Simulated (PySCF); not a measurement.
# CH4S (methanethiol) at B3LYP/def2-SVP

What is the vertical ionisation energy of CH4S (methanethiol) at B3LYP/def2-SVP? Input form: a Python script.

Program for the calculation: PySCF 2.14.0.

**What was measured.**

NIST CCCBDB quotes, for the gas: vertical ionisation energy 9.44 eV; dipole moment 1.52 D.

The runs below are set against these values where they give the same quantity.

## 1. The system as given

The species is CH4S (6 atoms), meant as a singlet with charge 0. SMILES: `CS`. The shape is that of a PBE0-D4/def2-TZVP optimisation.

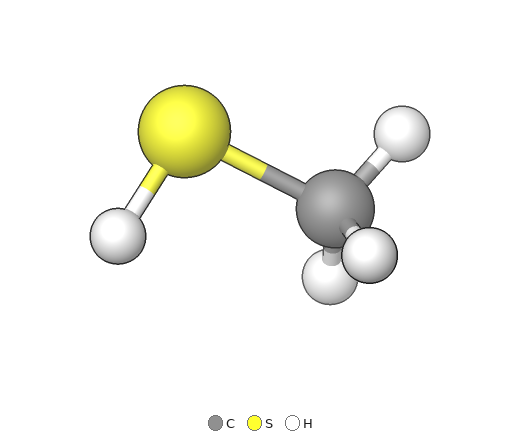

The structure, seen from a chosen angle (carbon grey, sulfur yellow, hydrogen white).

## 2. A single-point energy at B3LYP/def2-SVP

input.py reads:

```python
from pyscf import gto, dft

mol = gto.M(
    atom='''
C   -0.144730  -0.282510  -0.375110
S    0.565000   0.041950   1.253720
H   -1.183620   0.040360  -0.430010
H   -0.109440  -1.363350  -0.511920
H    0.439040   0.186520  -1.166170
H    0.433740   1.377050   1.229490
''',
    verbose=4,
    max_memory=1860,
    spin=0,
    basis='def2-svp',
)

mf = dft.RKS(mol, xc='b3lyp')
mf.conv_tol = 1e-10
mf.grids.level = 4
mf.kernel()
if not mf.converged:
    mf = mf.newton().run(mf.mo_coeff, mf.mo_occ)

e_final = mf.e_tot
print('E = %.10f Eh' % e_final)
```

Command:

```bash
OMP_NUM_THREADS=1 python input.py
```

The log of the run:

```text
PySCF version 2.14.0

[INPUT] num. atoms = 6
[INPUT] num. electrons = 26
[INPUT] charge = 0
[INPUT] spin (= nelec alpha-beta = 2S) = 0
[INPUT] symmetry False subgroup None
[INPUT] Mole.unit = angstrom
[INPUT] Symbol           X                Y                Z      unit          X                Y                Z       unit  Magmom
[INPUT]  1 C     -0.144730000000  -0.282510000000  -0.375110000000 AA   -0.273500062008  -0.533866527451  -0.708855166586 Bohr   0.0
[INPUT]  2 S      0.565000000000   0.041950000000   1.253720000000 AA    1.067695260379   0.079274010926   2.369187436890 Bohr   0.0
[INPUT]  3 H     -1.183620000000   0.040360000000  -0.430010000000 AA   -2.236717635558   0.076269346387  -0.812601130824 Bohr   0.0
[INPUT]  4 H     -0.109440000000  -1.363350000000  -0.511920000000 AA   -0.206811627072  -2.576358111926  -0.967388597687 Bohr   0.0
[INPUT]  5 H      0.439040000000   0.186520000000  -1.166170000000 AA    0.829665357729   0.352471716754  -2.203741914684 Bohr   0.0
[INPUT]  6 H      0.433740000000   1.377050000000   1.229490000000 AA    0.819649809269   2.602247359832   2.323399372891 Bohr   0.0

nuclear repulsion = 56.5351497866072
number of shells = 26
number of NR pGTOs = 88
number of NR cGTOs = 52
basis = def2-svp
ecp = {}

******** <class 'pyscf.dft.rks.RKS'> ********
method = RKS
initial guess = minao
damping factor = 0
level_shift factor = 0
DIIS = <class 'pyscf.scf.diis.CDIIS'>
diis_start_cycle = 1
diis_space = 8
diis_damp = 0
SCF conv_tol = 1e-10
SCF conv_tol_grad = None
SCF max_cycles = 50
direct_scf = True
direct_scf_tol = 1e-13
XC library pyscf.dft.libxc version 7.0.0
    S. Lehtola, C. Steigemann, M. J.T. Oliveira, and M. A.L. Marques.,  SoftwareX 7, 1–5 (2018)
XC functionals = b3lyp
    P. J. Stephens, F. J. Devlin, C. F. Chabalowski, and M. J. Frisch.,  J. Phys. Chem. 98, 11623 (1994)
radial grids:
    Treutler-Ahlrichs [JCP 102, 346 (1995); DOI:10.1063/1.469408] (M4) radial grids

becke partition: Becke, JCP 88, 2547 (1988); DOI:10.1063/1.454033
pruning grids: <function nwchem_prune>
grids dens level: 4
symmetrized grids: False
atomic radii adjust function: <function treutler_atomic_radii_adjust>
small_rho_cutoff = 0
Set gradient conv threshold to 1e-05
Initial guess from minao.
tot grids = 120136
init E= -438.51595677382
  HOMO = -0.275619362622848  LUMO = -0.0201405318470047  gap/eV = 6.95193
cycle= 1 E= -438.547429774303  delta_E= -0.0315  |g|= 0.206  |ddm|= 2.24
  HOMO = -0.198210990310054  LUMO = 0.0452650928899967  gap/eV = 6.62532
cycle= 2 E= -438.549665668067  delta_E= -0.00224  |g|= 0.203  |ddm|= 0.569
  HOMO = -0.227985442386435  LUMO = 0.0324967327843844  gap/eV = 7.08808
cycle= 3 E= -438.561102546919  delta_E= -0.0114  |g|= 0.0303  |ddm|= 0.247
  HOMO = -0.231586321614159  LUMO = 0.0317732188206916  gap/eV = 7.16638
cycle= 4 E= -438.561339088674  delta_E= -0.000237  |g|= 0.0106  |ddm|= 0.0488
  HOMO = -0.230609497235226  LUMO = 0.032095154250718  gap/eV = 7.14856
cycle= 5 E= -438.561369350077  delta_E= -3.03e-05  |g|= 0.00212  |ddm|= 0.0143
  HOMO = -0.230902427421935  LUMO = 0.0320202651503148  gap/eV = 7.15449
cycle= 6 E= -438.561370600015  delta_E= -1.25e-06  |g|= 0.000227  |ddm|= 0.00257
  HOMO = -0.230908934666397  LUMO = 0.032003387245243  gap/eV = 7.15421
cycle= 7 E= -438.56137061702  delta_E= -1.7e-08  |g|= 5.52e-05  |ddm|= 0.000366
  HOMO = -0.230901033114243  LUMO = 0.032008359129899  gap/eV = 7.15413
cycle= 8 E= -438.561370618055  delta_E= -1.04e-09  |g|= 7.79e-06  |ddm|= 7.77e-05
  HOMO = -0.230901839516899  LUMO = 0.0320080928341455  gap/eV = 7.15414
cycle= 9 E= -438.561370618074  delta_E= -1.82e-11  |g|= 1.2e-06  |ddm|= 8.92e-06
  HOMO = -0.230901984064689  LUMO = 0.0320080926252753  gap/eV = 7.15415
Extra cycle  E= -438.561370618074  delta_E= -3.98e-13  |g|= 1.29e-06  |ddm|= 2.99e-06
converged SCF energy = -438.561370618074
E = -438.5613706181 Eh
```

Run time: 3.6 s. Hardware: 1 thread of Arm Neoverse V2, shared host; peak memory 0.28 GiB.

## 3. The doublet cation

run.py reads:

```python
from pyscf import gto, dft

mol = gto.Mole()
mol.atom = [
    ('C', (-0.144730, -0.282510, -0.375110)),
    ('S', (0.565000, 0.041950, 1.253720)),
    ('H', (-1.183620, 0.040360, -0.430010)),
    ('H', (-0.109440, -1.363350, -0.511920)),
    ('H', (0.439040, 0.186520, -1.166170)),
    ('H', (0.433740, 1.377050, 1.229490)),
]
mol.spin = 1
mol.basis = 'def2-svp'
mol.verbose = 4
mol.max_memory = 1860
mol.charge = 1
mol.build()

ks = dft.UKS(mol, xc='b3lyp')
ks.grids.level = 4
ks.conv_tol = 1e-10
ks.kernel()
if not ks.converged:
    ks = ks.newton().run(ks.mo_coeff, ks.mo_occ)

etot = ks.e_tot
print('E = %.10f Eh' % etot)
```

Command:

```bash
OMP_NUM_THREADS=1 python run.py
```

The log of the run:

```text
PySCF version 2.14.0

[INPUT] num. atoms = 6
[INPUT] num. electrons = 25
[INPUT] charge = 1
[INPUT] spin (= nelec alpha-beta = 2S) = 1
[INPUT] symmetry False subgroup None
[INPUT] Mole.unit = angstrom
[INPUT] Symbol           X                Y                Z      unit          X                Y                Z       unit  Magmom
[INPUT]  1 C     -0.144730000000  -0.282510000000  -0.375110000000 AA   -0.273500062008  -0.533866527451  -0.708855166586 Bohr   0.0
[INPUT]  2 S      0.565000000000   0.041950000000   1.253720000000 AA    1.067695260379   0.079274010926   2.369187436890 Bohr   0.0
[INPUT]  3 H     -1.183620000000   0.040360000000  -0.430010000000 AA   -2.236717635558   0.076269346387  -0.812601130824 Bohr   0.0
[INPUT]  4 H     -0.109440000000  -1.363350000000  -0.511920000000 AA   -0.206811627072  -2.576358111926  -0.967388597687 Bohr   0.0
[INPUT]  5 H      0.439040000000   0.186520000000  -1.166170000000 AA    0.829665357729   0.352471716754  -2.203741914684 Bohr   0.0
[INPUT]  6 H      0.433740000000   1.377050000000   1.229490000000 AA    0.819649809269   2.602247359832   2.323399372891 Bohr   0.0

nuclear repulsion = 56.5351497866072
number of shells = 26
number of NR pGTOs = 88
number of NR cGTOs = 52
basis = def2-svp
ecp = {}

******** <class 'pyscf.dft.uks.UKS'> ********
method = UKS
initial guess = minao
damping factor = 0
level_shift factor = 0
DIIS = <class 'pyscf.scf.diis.CDIIS'>
diis_start_cycle = 1
diis_space = 8
diis_damp = 0
SCF conv_tol = 1e-10
SCF conv_tol_grad = None
SCF max_cycles = 50
direct_scf = True
direct_scf_tol = 1e-13
number electrons alpha = 13  beta = 12
XC library pyscf.dft.libxc version 7.0.0
    S. Lehtola, C. Steigemann, M. J.T. Oliveira, and M. A.L. Marques.,  SoftwareX 7, 1–5 (2018)
XC functionals = b3lyp
    P. J. Stephens, F. J. Devlin, C. F. Chabalowski, and M. J. Frisch.,  J. Phys. Chem. 98, 11623 (1994)
radial grids:
    Treutler-Ahlrichs [JCP 102, 346 (1995); DOI:10.1063/1.469408] (M4) radial grids

becke partition: Becke, JCP 88, 2547 (1988); DOI:10.1063/1.454033
pruning grids: <function nwchem_prune>
grids dens level: 4
symmetrized grids: False
atomic radii adjust function: <function treutler_atomic_radii_adjust>
small_rho_cutoff = 0
Set gradient conv threshold to 1e-05
tot grids = 120136
init E= -438.51595677382
[... the frontier-level lines of each cycle are left out ...]


cycle= 1 E= -438.195659796088  delta_E= 0.32  |g|= 0.188  |ddm|= 1.62
cycle= 2 E= -438.19302539177  delta_E= 0.00263  |g|= 0.199  |ddm|= 0.495
cycle= 3 E= -438.217209618773  delta_E= -0.0242  |g|= 0.0432  |ddm|= 0.257
cycle= 4 E= -438.218248555903  delta_E= -0.00104  |g|= 0.0106  |ddm|= 0.0445
cycle= 5 E= -438.218318656533  delta_E= -7.01e-05  |g|= 0.0021  |ddm|= 0.0133
cycle= 6 E= -438.218322807129  delta_E= -4.15e-06  |g|= 0.000971  |ddm|= 0.00386
cycle= 7 E= -438.218323613184  delta_E= -8.06e-07  |g|= 0.000192  |ddm|= 0.00147
cycle= 8 E= -438.218323661819  delta_E= -4.86e-08  |g|= 4.95e-05  |ddm|= 0.000454
cycle= 9 E= -438.218323665161  delta_E= -3.34e-09  |g|= 1.51e-05  |ddm|= 0.000115
cycle= 10 E= -438.218323665464  delta_E= -3.03e-10  |g|= 3.89e-06  |ddm|= 3.33e-05
cycle= 11 E= -438.218323665488  delta_E= -2.39e-11  |g|= 9.45e-07  |ddm|= 1.04e-05
Extra cycle  E= -438.218323665489  delta_E= -1.31e-12  |g|= 4.43e-07  |ddm|= 1.83e-06
converged SCF energy = -438.218323665489  <S^2> = 0.75335158  2S+1 = 2.0033488
E = -438.2183236655 Eh
```

Wall time 6.6 s (1 thread of Arm Neoverse V2, shared host); peak memory 0.28 GiB.

## 4. Summary of results

At B3LYP/def2-SVP:

| quantity | value |
| --- | --- |
| singlet CH4S: total energy | -438.56137 Eh |
| singlet CH4S: dipole moment | 1.48 D |
| singlet CH4S: HOMO energy | -6.28 eV |
| singlet CH4S: LUMO energy | 0.87 eV |
| singlet CH4S: HOMO–LUMO gap | 7.15 eV |
| doublet cation: total energy | -438.21832 Eh |
| doublet cation: HOMO energy (highest over α and β) | -15.93 eV |
| doublet cation: LUMO energy (lowest over α and β) | -12.32 eV |
| doublet cation: ⟨S²⟩ | 0.753 |
| vertical ionisation energy (to the doublet cation) | 9.335 eV |

What this shows: The vertical ionisation energy comes to 9.33 eV (215 kcal/mol). The negative HOMO energy of the first species, 6.28 eV, lies 3.05 eV below that difference. The measured vertical value is 9.44 eV (NIST CCCBDB): this level is 0.11 eV (1.1 %) too low. At B3LYP/def2-SVP: The measured dipole moment is 1.52 D (NIST CCCBDB); the computed value is 0.04 D (2.7 %) too low.
